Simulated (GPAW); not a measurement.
System: Tb, space group P6_3/mmc (No. 194).

Input file:
```
from ase.eos import EquationOfState
from ase.io import Trajectory, read
from ase.units import GPa
from gpaw import GPAW, PW

atoms = read('POSCAR')
atoms.set_initial_magnetic_moments([6.0, 6.0])

traj = Trajectory('eos.traj', 'w')
volumes, energies = [], []
for x in [0.94, 0.96, 0.98, 1.0, 1.02, 1.04, 1.06]:
    a = atoms.copy()
    a.set_cell(atoms.cell * x**(1 / 3), scale_atoms=True)
    calc = GPAW(mode=PW(800),
                xc='PBE',
                kpts={'size': (9, 9, 5), 'gamma': True},
                occupations={'name': 'fermi-dirac', 'width': 0.05},
                nbands=38,
                convergence={'density': 1e-05, 'energy': 1e-05},
                maxiter=150,
                txt=f'eos-{x:.2f}.txt')
    a.calc = calc
    energies.append(a.get_potential_energy(force_consistent=True))
    volumes.append(a.get_volume())
    p = -a.get_stress()[:3].mean() / GPa
    calc.write(f'eos-{x:.2f}.gpw')
    traj.write(a)
    print(f'{x:.2f} {volumes[-1]:10.4f} A^3 {energies[-1]:14.6f} eV {p:9.3f} GPa', flush=True)

v0, e0, B = EquationOfState(volumes, energies, eos='birchmurnaghan').fit()
print(f'V0 = {v0:.4f} A^3, E0 = {e0:.6f} eV, B0 = {B / GPa:.2f} GPa')
```

Run as:
```bash
OMP_NUM_THREADS=1 python run.py
```

Calculation (GPAW 26.7.0): PAW DFT in plane waves, on a grid or in atomic orbitals, collinear spins; energies at scaled volumes of the given cell, shape and fractions fixed, counted from the fit's minimum, third-order Birch-Murnaghan fit. Level: PBE, collinear spin.

```csv
setting,value
k mesh,9×9×5
occupations,Fermi–Dirac
smearing width,0.05 eV
potentials,GPAW PAW data sets (gpaw data 1.2.1)
wave cutoff,800 eV
program settings,basis pw
```

Describe the result: the energy against volume. The volume takes the values 30.05, 30.69, 31.33, 31.97, 32.61, 33.25, 33.89 Å³/atom.

A third-order Birch–Murnaghan fit gives V0 = 32.21 Å³/atom, B0 = 25.8 GPa and B′ = 4.5. The energy is 13.24 meV/atom at volume 30.05 Å³/atom and 6.39 meV/atom at 33.89 Å³/atom; the lowest computed point is at volume 31.97 Å³/atom (0.16 meV/atom).

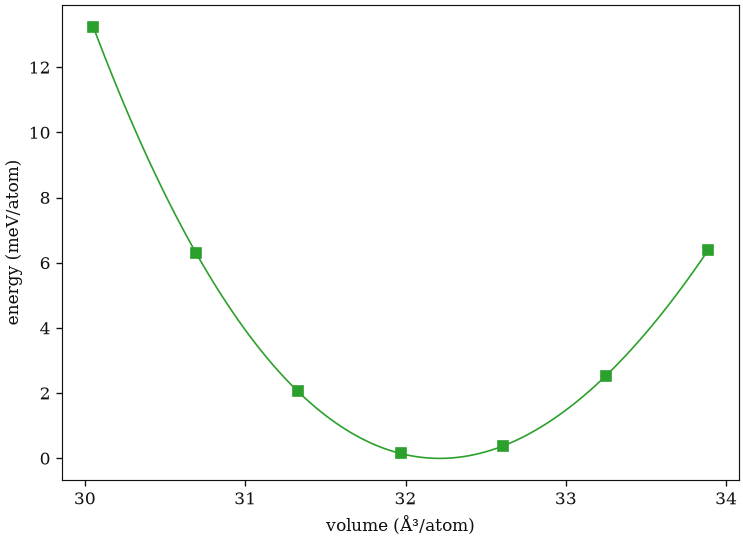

Limits of the calculation: compensation charges of f shells cut short; may lie on a higher state; shape and atomic fractions are frozen while scaling, which makes layered, chain and framework solids too stiff.

Run time: the PBE equation of state behind this (2 atoms in its input) took 39 min on one thread of Arm Neoverse V2. The host was shared, so the time is rough.
